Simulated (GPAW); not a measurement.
## Magnetic state of GdP from several starts

Does GdP prefer parallel or opposed moments, or none?

Program: GPAW 26.7.0. Level of theory: PBE with U = 6 eV on Gd f; plane waves with GPAW's PAW setups, scalar-relativistic. Results are calculated unless marked as measured.

## Step 1: Starting point

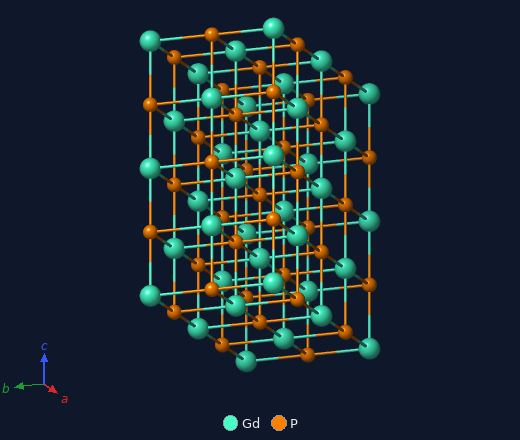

The starting structure, seen from a free direction (gadolinium teal, phosphorus orange). 2×1×2 cells are drawn. This picture shows the conventional cell, with its axes. Some periodic images of atoms are drawn too.

The cell comes from a database of computed structures and need not be the stable phase.

## Step 2: Order 1, typed as ferro +

The parallel start comes first: it fits the smallest cell, keeps the most symmetry and shows whether parallel moments form. A Hubbard U of customary size acts on the open shell; it was not fitted to this crystal.

The input, order1.py:

```python
import json
import numpy as np
from ase import Atoms
from ase.parallel import paropen, parprint
from gpaw import GPAW

atoms = Atoms(['Gd', 'P'],
    cell=[[0.0, 2.86993752, 2.86993752],
         [2.86993752, 0.0, 2.86993752],
         [2.86993752, 2.86993752, 0.0]],
    scaled_positions=[[0.0, 0.0, 0.0],
         [0.5, 0.5, 0.5]],
    pbc=True,
    magmoms=[7.0, 0.0])
atoms.calc = GPAW(mode={'name': 'pw', 'ecut': 700},
    xc='PBE',
    kpts={'size': (10, 10, 10), 'gamma': True},
    occupations={'name': 'fermi-dirac', 'width': 0.05},
    convergence={'density': 1e-05, 'energy': 1e-05},
    maxiter=200,
    setups={'Gd': ':f,6.0'},
    symmetry={'tolerance': 1e-4},
    txt='order1.txt')
e = atoms.get_potential_energy(force_consistent=True)
res = {'free_energy': e, 'energy_sigma0': atoms.get_potential_energy(), 'fermi_energy': atoms.calc.get_fermi_level()}
res['moments'] = atoms.get_magnetic_moments().tolist()
res['total'] = atoms.get_magnetic_moment()
parprint('site moments (muB):', np.round(res['moments'], 3))
parprint(f"total moment: {res['total']:.3f} muB")
parprint(f'free energy: {e:.6f} eV')
atoms.calc.write('order1.gpw')
with paropen('results.json', 'w') as f:
    json.dump(res, f)
```

Run with:

```
OMP_NUM_THREADS=1 mpirun -n 4 gpaw python order1.py > order1.log
```

The program printed:

```text
site moments (muB): [ 6.944 -0.062]
total moment: 6.994 muB
free energy: -22.218814 eV

--- order1.txt ---
Input parameters:
  mode=PW(ecut=700),
  convergence={'density': 1e-05, 'energy': 1e-05},
  kpts=MonkhorstPack(size=(10, 10, 10), gamma=True),
  maxiter=200,
  occupations=Occupations(name='fermi-dirac', width=0.05),
  setups={'Gd': ':f,6.0'},
  symmetry=Symmetry(tolerance=0.0001),
  xc=XC(name='PBE')

Diagonalizing LCAO Hamiltonian
Converting LCAO to pw mode

                P

       Gd

Atoms  # Å, Bohr magnetons
|   | symbol |        x |        y |        z |    initial magnetic moments |
|---|--------|----------|----------|----------|-----------------------------|
| 0 |     Gd | 0.000000 | 0.000000 | 0.000000 | ( 0.0000,  0.0000,  7.0000) |
| 1 |      P | 2.869938 | 2.869938 | 2.869938 | ( 0.0000,  0.0000,  0.0000) |

Unit cell  # Å
| periodic |        x |        y |        z |  lengths |    angles |
|----------|----------|----------|----------|----------|-----------|
|      yes | 0.000000 | 2.869938 | 2.869938 | 4.058705 | 60.000000 |
|      yes | 2.869938 | 0.000000 | 2.869938 | 4.058705 | 60.000000 |
|      yes | 2.869938 | 2.869938 | 0.000000 | 4.058705 | 60.000000 |

Number of symmetries: 48

BZ-sampling:
  Number of BZ points: 1000
  Number of IBZ points: 47

  Monkhorst-Pack size: [10, 10, 10]
  Monkhorst-Pack shift: [0.05, 0.05, 0.05]

K-points  # in reciprocal-cell coordinates
|     |                                coordinates |     weight |
|-----|--------------------------------------------|------------|
|   0 | (  0.00000000,   0.00000000,   0.00000000) | 0.00100000 |
|   1 | (  0.10000000,   0.10000000,   0.00000000) | 0.00600000 |
|   2 | (  0.10000000,   0.10000000,   0.10000000) | 0.00800000 |
|   3 | (  0.20000000,   0.10000000,   0.10000000) | 0.01200000 |
|   4 | (  0.20000000,   0.20000000,   0.00000000) | 0.00600000 |
|   5 | (  0.20000000,   0.20000000,   0.10000000) | 0.02400000 |
|   6 | (  0.20000000,   0.20000000,   0.20000000) | 0.00800000 |
|   7 | (  0.30000000,   0.20000000,   0.10000000) | 0.02400000 |
|   8 | (  0.30000000,   0.20000000,   0.20000000) | 0.02400000 |
|   9 | (  0.30000000,   0.30000000,   0.00000000) | 0.00600000 |
| ... |                                            |            |
|  46 | (  0.50000000,   0.50000000,   0.50000000) | 0.00400000 |

Plane wave coefficients: 2012
Cutoff: 700.0 eV

Spin-components: 2 (collinear spins)
Bands:           22
Projectors:      13
Spin-degeneracy: 1
Datatype:        complex128

Parallelization:
  kpt:    4
  domain: 1
  band:   1

Density:
  Valence electrons: 23.0
  Components: 2
  Grid points: [25 25 25]
  Charge: 0.0  # |e|

Potential:
  Grid points: [25 25 25]

species:
  Gd:
    name:    Gadolinium
    Z:       64.0
    valence: 18
    core:    46
    charge:  0.0  # [|e|]
    Hubbard: {U: 6.0,  # eV
              l: 3,
              scale: True}
    compensation charges:
      type: gauss
      rc: 0.35  # [Å]
      lmax: 2
    cutoffs:
      filter: 1.17  # [Å]
      core: 1.83  # [Å]
    projectors
    | kind |    occ | energy [eV] | rcut [Å] |
    |------|--------|-------------|----------|
    |   5s |  2.000 |     -49.740 |    1.164 |
    |   6s |  2.000 |      -4.126 |    1.164 |
    |   5p |  6.000 |     -27.264 |    1.164 |
    |   6p |  0.000 |      -1.333 |    1.164 |
    |   5d |  1.000 |      -2.532 |    1.164 |
    |   4f |  7.000 |      -8.689 |    1.164 |
    |    d |        |      24.679 |    1.164 |
    |    f |        |      18.522 |    1.164 |

    Using partial waves for Gd as LCAO basis

  P:
    name:    Phosphorus
    Z:       15.0
    valence: 5
    core:    10
    charge:  0.0  # [|e|]
    compensation charges:
      type: gauss
      rc: 0.30  # [Å]
      lmax: 2
    cutoffs:
      filter: 1.69  # [Å]
      core: 1.81  # [Å]
    projectors
    | kind |    occ | energy [eV] | rcut [Å] |
    |------|--------|-------------|----------|
    |   3s |  2.000 |     -13.968 |    0.953 |
    |   3p |  3.000 |      -5.506 |    0.953 |
    |    s |        |      13.244 |    0.953 |
    |    p |        |      21.705 |    0.953 |
    |    d |        |       0.000 |    0.953 |

    Using partial waves for P as LCAO basis

Reference energy: -316004.487584  # eV

eigensolver:
  PPCG
  Converge bands: occupied
  niter=2

density mixing:
  MSR1-Mixer
  Pratt-step length: 0.05
  Maximum mixing coefficient: 0.75
  Old densities: 10
  SVD Regularization: 0.005
  Good broyden scale: 1.0
  Trust region scale: 1.0
  Backstep threshold: 4.0
  History deletion threshold: 6.0
  Fourier metric: weight=20.0, sigma=0.015

occupation numbers:
  Fermi-Dirac:
    width: 0.0500  # eV

poisson solver:
  ecut: 5600.0  # eV

xc functional:
  name: PBE with 2 nearest neighbor stencil

convergence criteria:
- Maximum integral of absolute [dens]ity change: 1e-05 electrons / valence electron
- Maximum [total energy] change in last 3 cyles: 1e-05 eV / valence electron
- Maximum integral of absolute [eigenst]ate change: 4e-08 eV^2 / valence electron
maximum number of iterations: 200

SCF iterations
|iter     |      energy | eigst |  dens |  magmom |
|---------|-------------|-------|-------|---------|
|iter:   1|       0s |  -28.256091 | -0.03 |       |  +6.9986|
|iter:   2|       1s |  -25.672114 | -1.11 | -0.77 |  +6.9797|
|iter:   3|       3s |  -23.332929 | -0.84 | -0.93 |  +7.0118|
|iter:   4|       4s |  -22.219727 | -0.84 | -1.05 |  +7.0473|
|iter:   5|       6s |  -22.198017 | -1.61 | -1.26 |  +7.0505|
|iter:   6|       7s |  -22.241601 | -2.24 | -1.39 |  +7.0168|
|iter:   7|       9s |  -22.243513 | -3.90 | -1.71 |  +6.9932|
|iter:   8|      10s |  -22.221498 | -2.97 | -1.85 |  +6.9628|
|iter:   9|      11s |  -22.218780 | -3.76 | -2.25 |  +6.9695|
|iter:  10|      13s |  -22.218101 | -3.88 | -2.47 |  +6.9899|
|iter:  11|      14s |  -22.218072 | -4.92 | -3.19 |  +6.9934|
|iter:  12|      16s |  -22.218074c| -6.59 | -3.85 |  +6.9941|
|iter:  13|      17s |  -22.218074c| -7.70c| -4.32 |  +6.9944|
|iter:  14|      18s |  -22.218074c| -8.27c| -5.14c|  +6.9943|

Converged in 14 steps
Energy contributions relative to reference atoms: (reference = -316004.487584)

Energy contributions:
  Kinetic:          49.465851
  Coulomb:         -45.618377
  Zero:             -0.609401
  External:          0.000000
  Xc:              -25.455408
  Entropy:          -0.001479
  Spinorbit:         0.000000
  ----------------------------
  Free energy:     -22.218814
  Extrapolated:    -22.218074

dipole moment: (-32.059386, -32.059386, -32.059386)  # |e|*Ang

Total magnetic moment: (0.000000, 0.000000, 6.994323)

Local magnetic moments
|        x |        y |         z |
|----------|----------|-----------|
| 0.000000 | 0.000000 |  6.944196 |  # Gd   0
| 0.000000 | 0.000000 | -0.061700 |  # P    1

Fermi level: 8.094
Eigenvalues  # (at kpt = [0.000, 0.000, 0.000])
| band index |      eig [eV] | occ [0-1] |      eig [eV] | occ [0-1] |
|------------|---------------|-----------|---------------|-----------|
|          0 |       -36.616 |     1.000 |       -33.479 |     1.000 |
|          1 |       -13.883 |     1.000 |       -11.602 |     1.000 |
|          2 |       -13.883 |     1.000 |       -11.602 |     1.000 |
|          3 |       -13.883 |     1.000 |       -11.602 |     1.000 |
|          4 |        -2.118 |     1.000 |        -2.103 |     1.000 |
|          5 |         0.947 |     1.000 |         8.261 |     0.034 |
|          6 |         0.947 |     1.000 |         8.261 |     0.034 |
|          7 |         0.947 |     1.000 |         8.261 |     0.034 |
|          8 |         0.957 |     1.000 |         9.973 |     0.000 |
|          9 |         1.013 |     1.000 |         9.973 |     0.000 |
|         10 |         1.013 |     1.000 |         9.973 |     0.000 |
|         11 |         1.013 |     1.000 |        10.823 |     0.000 |
|         12 |         8.690 |     0.000 |        10.823 |     0.000 |
|         13 |         8.690 |     0.000 |        11.899 |     0.000 |
|         14 |         8.690 |     0.000 |        12.340 |     0.000 |
|         15 |         9.394 |     0.000 |        12.340 |     0.000 |
|        ... |               |           |               |           |
|         21 |        16.360 |     0.000 |        17.194 |     0.000 |

No gap
No difference between direct/indirect transitions
```

It took 24 s on 4 MPI ranks of Intel Xeon Platinum 8488C (Sapphire Rapids), shared host; peak memory 0.91 GiB; 94 s of CPU time.

Spin moment in the augmentation sphere by atom:

```tsv
atom	spin moment in the augmentation sphere (μB)
Gd1	6.94
P2	-0.06
```

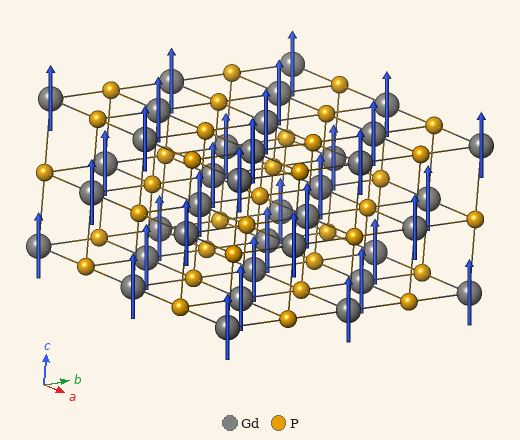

Spin moment in the augmentation sphere as arrows, the longest 6.94 μB. Up and down stand for the sign. Arrows give size and sign along the axis of quantisation, drawn up and down the page. 2×2×1 conventional cells are drawn. Some periodic images of atoms are drawn too.

Read from the output:

```
magnetization : 6.994 μB
final state   : ferromagnetic
```

After 14 cycles the largest moment stands at 6.94 μB.

## Step 3: Order 2, typed as antiferro q=(0,0,1/2) +-

Another pattern of signs weighs the neighbour shells otherwise.

The cell is doubled to 4 atoms to hold this order. Its mesh is chosen so that both cells sample the same points.

order2.py is the script of step 2 with these lines changed:

```diff
@@ -6,13 +6,15 @@
 
-atoms = Atoms(['Gd', 'P'],
+atoms = Atoms(['Gd', 'Gd', 'P', 'P'],
     cell=[[0.0, 2.86993752, 2.86993752],
          [2.86993752, 0.0, 2.86993752],
-         [2.86993752, 2.86993752, 0.0]],
+         [5.73987504, 5.73987504, 0.0]],
     scaled_positions=[[0.0, 0.0, 0.0],
-         [0.5, 0.5, 0.5]],
+         [0.0, 0.0, 0.5],
+         [0.5, 0.5, 0.25],
+         [0.5, 0.5, 0.75]],
     pbc=True,
-    magmoms=[7.0, 0.0])
+    magmoms=[7.0, -7.0, 0.0, 0.0])
 atoms.calc = GPAW(mode={'name': 'pw', 'ecut': 700},
     xc='PBE',
-    kpts={'size': (10, 10, 10), 'gamma': True},
+    kpts={'size': (10, 10, 5), 'gamma': True},
     occupations={'name': 'fermi-dirac', 'width': 0.05},
@@ -22,3 +24,3 @@
     symmetry={'tolerance': 1e-4},
-    txt='order1.txt')
+    txt='order2.txt')
 e = atoms.get_potential_energy(force_consistent=True)
@@ -30,3 +32,3 @@
 parprint(f'free energy: {e:.6f} eV')
-atoms.calc.write('order1.gpw')
+atoms.calc.write('order2.gpw')
 with paropen('results.json', 'w') as f:
```

Run with:

```
OMP_NUM_THREADS=1 mpirun -n 4 gpaw python order2.py > order2.log
```

The program printed:

```text
site moments (muB): [ 6.956 -6.956 -0.    -0.   ]
total moment: -0.000 muB
free energy: -44.443968 eV

--- order2.txt ---
Input parameters:
  mode=PW(ecut=700),
  convergence={'density': 1e-05, 'energy': 1e-05},
  kpts=MonkhorstPack(size=(10, 10, 5), gamma=True),
  maxiter=200,
  occupations=Occupations(name='fermi-dirac', width=0.05),
  setups={'Gd': ':f,6.0'},
  symmetry=Symmetry(tolerance=0.0001),
  xc=XC(name='PBE')

Diagonalizing LCAO Hamiltonian
Converting LCAO to pw mode

                         P
                P

                Gd
       Gd

Atoms  # Å, Bohr magnetons
|   | symbol |        x |        y |        z |    initial magnetic moments |
|---|--------|----------|----------|----------|-----------------------------|
| 0 |     Gd | 0.000000 | 0.000000 | 0.000000 | ( 0.0000,  0.0000,  7.0000) |
| 1 |     Gd | 2.869938 | 2.869938 | 0.000000 | ( 0.0000,  0.0000, -7.0000) |
| 2 |      P | 2.869938 | 2.869938 | 2.869938 | ( 0.0000,  0.0000,  0.0000) |
| 3 |      P | 5.739875 | 5.739875 | 2.869938 | ( 0.0000,  0.0000,  0.0000) |

Unit cell  # Å
| periodic |        x |        y |        z |  lengths |    angles |
|----------|----------|----------|----------|----------|-----------|
|      yes | 0.000000 | 2.869938 | 2.869938 | 4.058705 | 60.000000 |
|      yes | 2.869938 | 0.000000 | 2.869938 | 4.058705 | 60.000000 |
|      yes | 5.739875 | 5.739875 | 0.000000 | 8.117409 | 60.000000 |

Number of symmetries: 4

BZ-sampling:
  Number of BZ points: 500
  Number of IBZ points: 141

  Monkhorst-Pack size: [10, 10, 5]
  Monkhorst-Pack shift: [0.05, 0.05, 0.0]

Plane wave coefficients: 4018
Cutoff: 700.0 eV

Spin-components: 2 (collinear spins)
Bands:           32
Projectors:      26
Spin-degeneracy: 1
Datatype:        complex128

Parallelization:
  kpt:    4
  domain: 1
  band:   1

Density:
  Valence electrons: 46.0
  Components: 2
  Grid points: [25 25 50]
  Charge: 0.0  # |e|

Potential:
  Grid points: [25 25 50]

[... setups left out ...]
Reference energy: -632008.975168  # eV

eigensolver:
  PPCG
  Converge bands: occupied
  niter=2

density mixing:
  MSR1-Mixer
  Pratt-step length: 0.05
  Maximum mixing coefficient: 0.75
  Old densities: 10
  SVD Regularization: 0.005
  Good broyden scale: 1.0
  Trust region scale: 1.0
  Backstep threshold: 4.0
  History deletion threshold: 6.0
  Fourier metric: weight=20.0, sigma=0.015

occupation numbers:
  Fermi-Dirac:
    width: 0.0500  # eV

poisson solver:
  ecut: 5600.0  # eV

xc functional:
  name: PBE with 2 nearest neighbor stencil

convergence criteria:
- Maximum integral of absolute [dens]ity change: 1e-05 electrons / valence electron
- Maximum [total energy] change in last 3 cyles: 1e-05 eV / valence electron
- Maximum integral of absolute [eigenst]ate change: 4e-08 eV^2 / valence electron
maximum number of iterations: 200

SCF iterations
|iter     |      energy | eigst |  dens |  magmom |
|---------|-------------|-------|-------|---------|
|iter:   1|       0s |  -56.421253 | +1.28 |       |  +0.0000|
|iter:   2|      11s |  -51.309866 | -0.50 | -0.77 |  -0.0000|
|iter:   3|      21s |  -46.767204 | -0.49 | -0.95 |  +0.0000|
|iter:   4|      32s |  -44.483184 | -0.50 | -1.09 |  +0.0000|
|iter:   5|      42s |  -44.407130 | -1.14 | -1.31 |  +0.0000|
|iter:   6|      53s |  -44.492462 | -1.46 | -1.45 |  +0.0000|
|iter:   7|      63s |  -44.495861 | -2.77 | -1.72 |  +0.0000|
|iter:   8|      73s |  -44.450213 | -2.74 | -1.86 |  -0.0000|
|iter:   9|      84s |  -44.444085 | -3.17 | -2.24 |  -0.0000|
|iter:  10|      95s |  -44.442332 | -3.28 | -2.44 |  +0.0000|
|iter:  11|     105s |  -44.442381 | -3.97 | -3.21 |  -0.0000|
|iter:  12|     116s |  -44.442380c| -5.06 | -3.57 |  +0.0000|
|iter:  13|     126s |  -44.442381c| -6.14 | -4.00 |  -0.0000|
|iter:  14|     136s |  -44.442381c| -7.01 | -4.69 |  +0.0000|
|iter:  15|     141s |  -44.442381c| -8.06c| -5.07c|  -0.0000|

Converged in 15 steps
Energy contributions relative to reference atoms: (reference = -632008.975168)

Energy contributions:
  Kinetic:          98.980626
  Coulomb:         -91.267471
  Zero:             -1.213807
  External:          0.000000
  Xc:              -50.940143
  Entropy:          -0.003174
  Spinorbit:         0.000000
  ----------------------------
  Free energy:     -44.443968
  Extrapolated:    -44.442381

dipole moment: (-64.120603, -64.120603, -64.120605)  # |e|*Ang

Total magnetic moment: (0.000000, 0.000000, -0.000000)

Local magnetic moments
|        x |        y |         z |
|----------|----------|-----------|
| 0.000000 | 0.000000 |  6.956488 |  # Gd   0
| 0.000000 | 0.000000 | -6.956488 |  # Gd   1
| 0.000000 | 0.000000 | -0.000000 |  # P    2
| 0.000000 | 0.000000 | -0.000000 |  # P    3

Fermi level: 8.106
Eigenvalues  # (at kpt = [0.000, 0.000, 0.000])
| band index |      eig [eV] | occ [0-1] |      eig [eV] | occ [0-1] |
|------------|---------------|-----------|---------------|-----------|
|          0 |       -36.616 |     1.000 |       -36.616 |     1.000 |
|        ... |               |           |               |           |
|         12 |         0.965 |     1.000 |         0.965 |     1.000 |
|         13 |         0.990 |     1.000 |         0.990 |     1.000 |
|         14 |         0.990 |     1.000 |         0.990 |     1.000 |
|         15 |         1.008 |     1.000 |         1.008 |     1.000 |
|         16 |         1.038 |     1.000 |         1.038 |     1.000 |
|         17 |         3.979 |     1.000 |         3.979 |     1.000 |
|         18 |         6.084 |     1.000 |         6.084 |     1.000 |
|         19 |         6.084 |     1.000 |         6.084 |     1.000 |
|         20 |         8.457 |     0.001 |         8.457 |     0.001 |
|         21 |         8.466 |     0.001 |         8.466 |     0.001 |
|         22 |         8.466 |     0.001 |         8.466 |     0.001 |
|         23 |         9.644 |     0.000 |         9.644 |     0.000 |
|         24 |         9.644 |     0.000 |         9.644 |     0.000 |
|         25 |         9.653 |     0.000 |         9.653 |     0.000 |
|         26 |        10.475 |     0.000 |        10.475 |     0.000 |
|         27 |        10.475 |     0.000 |        10.475 |     0.000 |
|        ... |               |           |               |           |
|         31 |        12.463 |     0.000 |        12.463 |     0.000 |

No gap
No difference between direct/indirect transitions
```

Elapsed: 2.8 min, on 4 MPI ranks; peak memory 1.7 GiB; 11 min of CPU time.

Spin moment in the augmentation sphere by atom:

```tsv
atom	spin moment in the augmentation sphere (μB)
Gd1	6.96
Gd2	-6.96
P3	0.00
P4	0.00
```

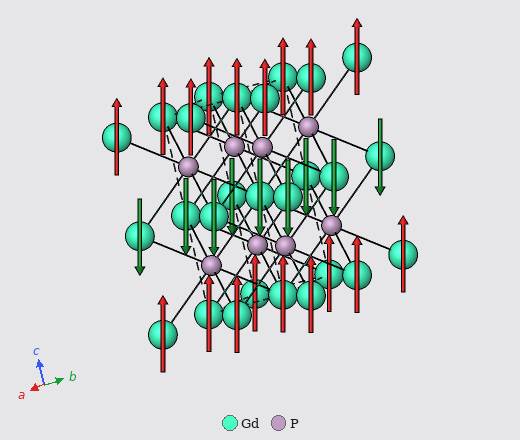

Spin moment in the augmentation sphere as arrows, the longest 6.96 μB. Up and down stand for the sign. Arrows give size and sign along the axis of quantisation, drawn up and down the page. The two directions have two colours. Bonds to atoms that aren't drawn are left out. 2×2×1 cells are drawn. Some periodic images of atoms are drawn too.

Read from the output:

```yaml
magnetization: 0 μB
final_state: antiferromagnetic
```

It lies 3.17 meV a seeded atom under the first start, and its largest moment is 6.96 μB against 6.94 μB.

(Continued in part 2 of 2.)

[Logs and program files are shortened in this print: banners, set-up blocks, solver, clock and traceback lines can be left out without a mark of their own.]

[Logs are printed without paths, hosts, clocks, repeated set-up lines and the standing remarks that a program may print on its own settings, such as how far it seeks lower states.]

[Hosts, paths, dates, database ids (printed as entryN), source tags and the programs' standing remarks are cut or masked in the printed files.]

[Where a cell is said to come from a database of computed structures, the database is the Materials Project.]
